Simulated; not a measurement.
# Infrared lines of CSO

CSO, monoclinic, space group Cm (No. 8), a = 5.476 Å, b = 6.548 Å, c = 4.218 Å and β = 105.1°. Zone-centre modes computed with PBEsol by linear response (a plane-wave cutoff of 420 eV and 6 × 6 × 6 k-points), at the computed lattice constants. Each line is drawn with a width of 10 cm⁻¹, chosen for the plot; the lines are those of transverse modes, and the longitudinal ones of polar modes lie higher.

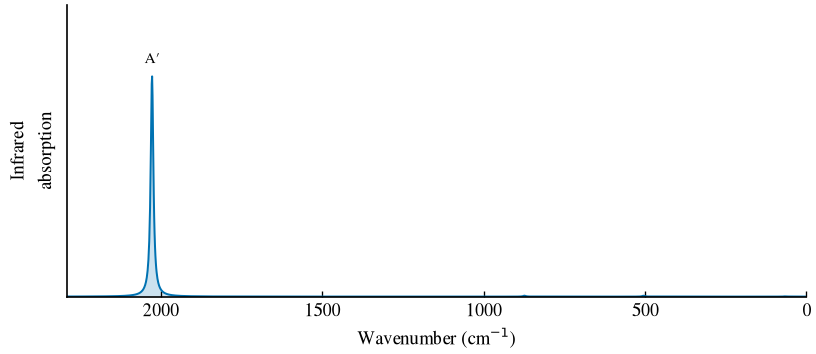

The primitive cell has three atoms, so there are 6 optical modes at the zone centre; they fall on six frequencies. Only the A′ mode at 2026.8 cm⁻¹ shows in the infrared spectrum.

| frequency (cm⁻¹) | modes | infrared (strongest = 100) |
| --- | --- | --- |
| 63.6 | 1 | 0.1 |
| 64.9 | 1 | 0.1 |
| 504.3 | 1 | 0.2 |
| 504.9 | 1 | 0.2 |
| 873.4 | 1 | 0.4 |
| 2026.8 | 1 | 100 |

The run says nothing on whether this crystal structure is the stable one.

Measured cost: 44 s on 2 threads of Intel Xeon Platinum 8488C (Sapphire Rapids), shared host (DFPT phonons, PBEsol, CSO, 3 atoms, k-mesh 6×6×6, cutoff 420 eV).
